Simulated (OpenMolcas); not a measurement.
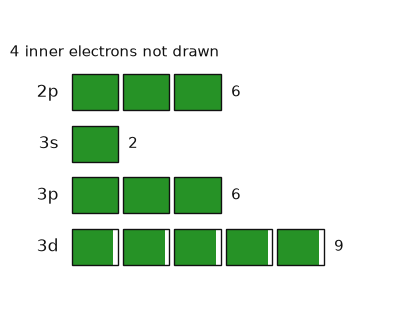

The outer shells of the leading configuration of the lowest level: a box for each of the 2l + 1 orbitals, shaded by the share of the shell that is filled, with the electron count at the right.

# Multiconfigurational calculation for Cu²⁺

System: Cu²⁺, among 6 point charges of −1.5 e at 2.11 Å, tetragonal octahedron (D4h), axial distortion 0.93, whose field is part of the energies.
Method: state-averaged SS-CASPT2, IPEA shift 0.25, imaginary shift 0.1 hartree, closed shells 3s 3p correlated, active space 9 electrons in the shell 3d, basis ANO-RCC-VDZP, DKH2 scalar Hamiltonian, spin-orbit coupling by RASSI with atomic mean-field integrals (OpenMolcas).

### Input
```
&GATEWAY
Coord
1

Cu 0.0 0.0 0.0
Basis=ANO-RCC-VDZP
Group=XYZ
NoMove
AngMom=0.0 0.0 0.0
AMFI
XField
3 Angstrom 0
2.110000 0.000000 0.000000 -1.500000
0.000000 2.110000 0.000000 -1.500000
0.000000 0.000000 1.962300 -1.500000
&SEWARD
&RASSCF
FileOrb=start.orb
Symmetry=1
Spin=2
nActEl=9 0 0
Inactive=3 6
Ras2=5 0
CIRoot=5 5 1
SDav=5
CIMx=300
Iter=120 100
PrWF=0.3
OrbListing=Nothing
MaxOrb=0
>>> COPY $Project.JobIph JOB001
&RASSI
NrOfJobIphs=1 5
1 2 3 4 5
IphNames
JOB001
EJob
SpinOrbit
DIPRint=1.0
SOCoupling=1000.0
Subsets=2
Property=9
'ANGMOM' 1 'ANGMOM' 2 'ANGMOM' 3 'MLTPL  1' 1 'MLTPL  1' 2 'MLTPL  1' 3
'AMFI' 1 'AMFI' 2 'AMFI' 3
SOProperty=3
'ANGMOM' 1 'ANGMOM' 2 'ANGMOM' 3
>>> COPY JOB001 $Project.JobIph
&CASPT2
Multistate=5 1 2 3 4 5
NoMult
Frozen=2 3
IPEA=0.25
Imaginary=0.1
MaxIter=60
WThr=0.0 0.3 0.05
PrWF=0.5
NoMix
```

The file start.orb holds starting orbitals from an earlier step. A driver script formed the levels outside the program, from RASSI's spin-orbit matrix and the CASPT2 energies (for multi-state variants, the effective Hamiltonian), averaged over the components of each term or state. The log and the time are those of the CASPT2 step.

Command:
```bash
OMP_NUM_THREADS=1 MOLCAS_MEM=1689 MOLCAS_PROJECT=a pymolcas a.inp > a.log  # once for each step of the input, in one work folder
```

### The program's output (extracts)
```
--- CASPT2 ---
Orbital specifications:
      -----------------------

      Symmetry species                           1   2
                                                ag  au
      Frozen orbitals                            2   3
      Inactive orbitals                          1   3
      Active orbitals                            5   0
      Secondary orbitals                         7  13
      Deleted orbitals                           0   0
      Number of basis functions                 15  19
Type of calculation                        SS-CASPT2
      Fock operator                              state-specific
      IPEA shift                                 0.25
      Real shift                                 0.00
      Imaginary shift                            0.10
      The input orbitals will be transformed to quasi-canonical
Reference energy:       -1656.8477094643
      E2 (Non-variational):      -0.5265626941
      Shift correction:          -0.0001218941
      E2 (Variational):          -0.5266845882
      Total energy:           -1657.3743940525
      Residual norm:              0.0000001645
      Reference weight:           0.93183
      Contributions to the CASPT2 correlation energy
      Active & Virtual Only:         -0.3021826373
      One Inactive Excited:          -0.1748995964
      Two Inactive Excited:          -0.0494804604
Reference energy:       -1656.8391565172
      E2 (Non-variational):      -0.5259099932
      Shift correction:          -0.0001213543
      E2 (Variational):          -0.5260313475
      Total energy:           -1657.3651878647
      Residual norm:              0.0000008145
      Reference weight:           0.93196
      Contributions to the CASPT2 correlation energy
      Active & Virtual Only:         -0.3016849294
      One Inactive Excited:          -0.1747029365
      Two Inactive Excited:          -0.0495221273
::    CASPT2 Root  1     Total energy:  -1657.37439405
::    CASPT2 Root  2     Total energy:  -1657.36518786
::    CASPT2 Root  3     Total energy:  -1657.35879856
::    CASPT2 Root  4     Total energy:  -1657.35879856
::    CASPT2 Root  5     Total energy:  -1657.35364346
```

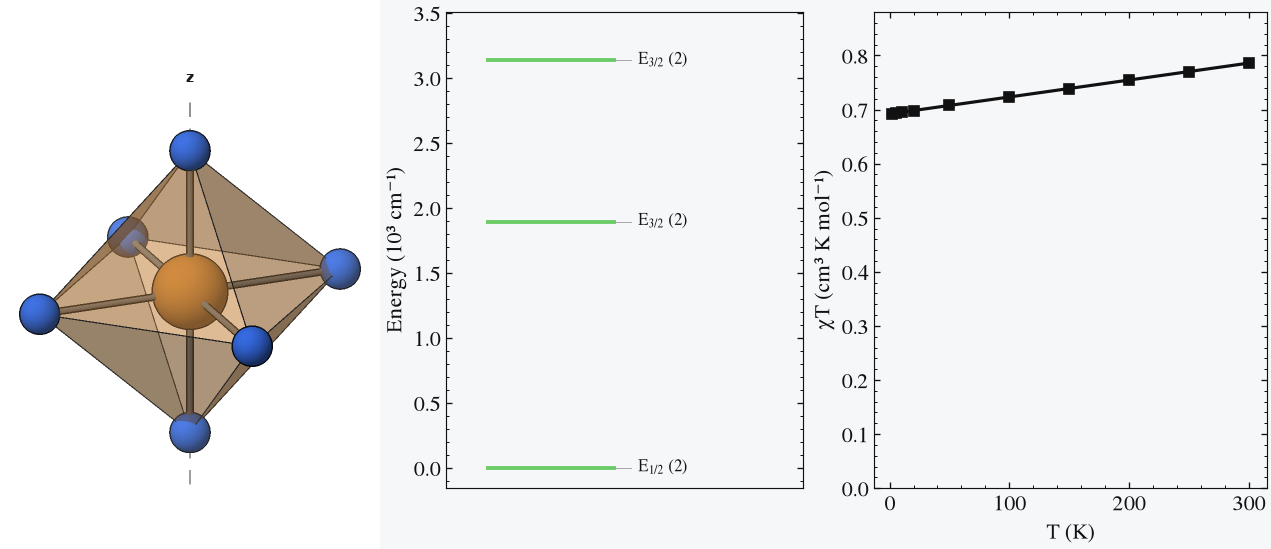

Cu²⁺ (3d⁹) among 6 point charges of −1.5 e at 2.11 Å, arranged as: tetragonal octahedron (D4h), axial distortion 0.93, with its levels and susceptibility. Labels give the representation in O, Td, D4 or D3 as the site allows (double group for half-integer spin) where it could be assigned and, in brackets, the degeneracy; spin-free states, where drawn, share the zero of the spin-orbit levels. Powder susceptibility by Van Vleck's formula. The ground level is E₁/₂, a Kramers doublet, 100 % from states of spin multiplicity 2. Its principal g values are 1.88, 3.05 and 3.05. The next level lies at 1,890 cm⁻¹ (E₃/₂). χT is 0.693 cm³ K mol⁻¹ at 2 K and 0.786 at 300 K, an effective moment of 2.51 μB.

### Key numbers

- outcome: converged
- energy of the lowest spin-free term: −1657.37439 hartree
- energy of the lowest spin-orbit level: −1657.37560 hartree
- CASPT2 correlation energy: −0.5267 hartree
- largest spread among components of a term: 0.0 cm⁻¹
- lowest reference weight: 0.932
- hardware: 1 CPU thread, shared host

### Notes

Limits: point charges lack covalency, field too small at true ligand charges.

Run time: the OpenMolcas run behind this took 0.47 s of wall time on one thread (processor not recorded).
